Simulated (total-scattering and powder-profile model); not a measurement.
# Ripples and resolution in the pair distribution function of CaV₂O₄

CaV₂O₄ in the orthorhombic space group Pmmn; a = 5.976 Å, b = 11.135 Å and c = 5.041 Å (computed by DFT). G(r) was computed from the structure for X-rays, with the data cut at Q = 8 and 22 Å⁻¹.

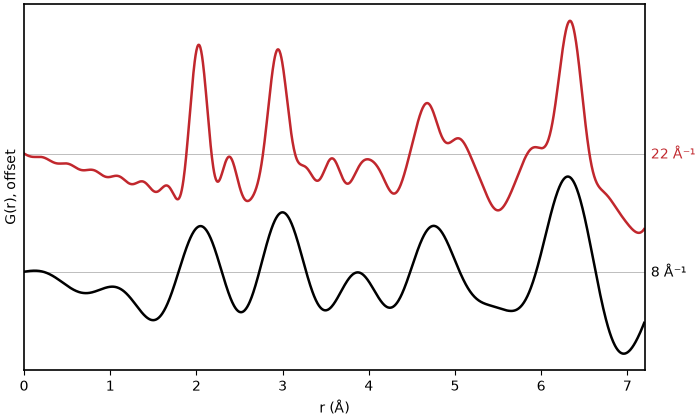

Two distances can be told apart only if they differ by about π/Q_max, which is 0.39 Å at 8 Å⁻¹ and 0.14 Å at 22 Å⁻¹. V–O at 2.03 Å and Ca–O at 2.37 Å, two peaks with the longest range of data, run together with the shortest. Thermal motion sets another limit: the pairs at the first distance alone give a peak about 0.17 Å wide, however far the data go. The cut also leaves ripples around every peak, with a period of about 2π/Q_max, 0.79 Å in the lowest curve. They are no distances, though they look like small peaks. Whether CaV₂O₄ takes this structure at room conditions isn't tested here.
